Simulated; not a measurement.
# HfO₂: infrared lines

HfO₂ in the cubic space group Fm3̄m, with a = 5.002 Å. The modes were computed with LDA by linear response (a plane-wave cutoff of 420 eV and 8 × 8 × 8 k-points), at the computed lattice constants. Each line is drawn with a width of 12 cm⁻¹, chosen for the plot; the lines are those of transverse modes, and the longitudinal ones of polar modes lie higher.

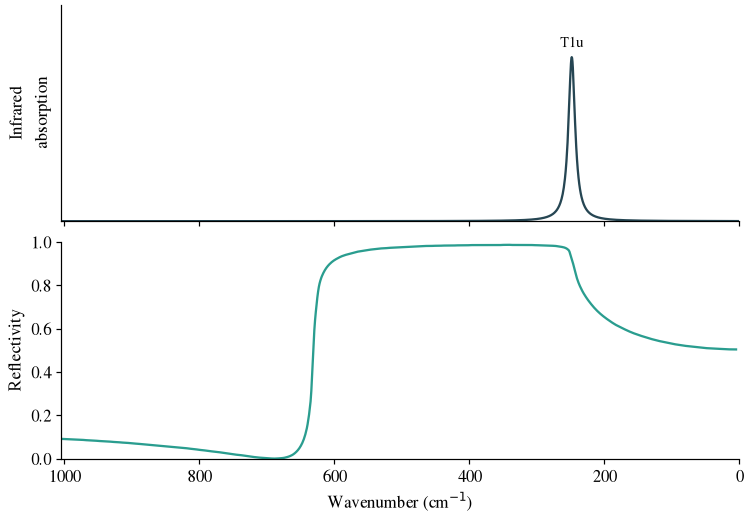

## Exercises

1. At which wavenumber is the strongest infrared line?
2. How many lines does the infrared spectrum show, counting those above 3 % of the strongest?

## Answers

1. 248.3 cm⁻¹.
2. One, although there are 6 optical modes at the zone centre.

| frequency (cm⁻¹) | modes | symmetry | infrared (strongest = 100) |
| --- | --- | --- | --- |
| 248.3 | 3 | T1u | 100 |
| 596.5 | 3 | T2g | 0 |

More than 80 % of the light is reflected from about 235 to 620 cm⁻¹: the reststrahlen band. The reflectivity treats each mode as an oscillator whose damping is assumed to be 2 % of its frequency.

Pure HfO₂ takes this form only at high temperature.

Cost of the run (DFPT phonons, LDA, HfO2, 3 atoms, k-mesh 8×8×8, cutoff 420 eV): 11 s of wall time on 8 threads of Arm Neoverse N1, shared host.
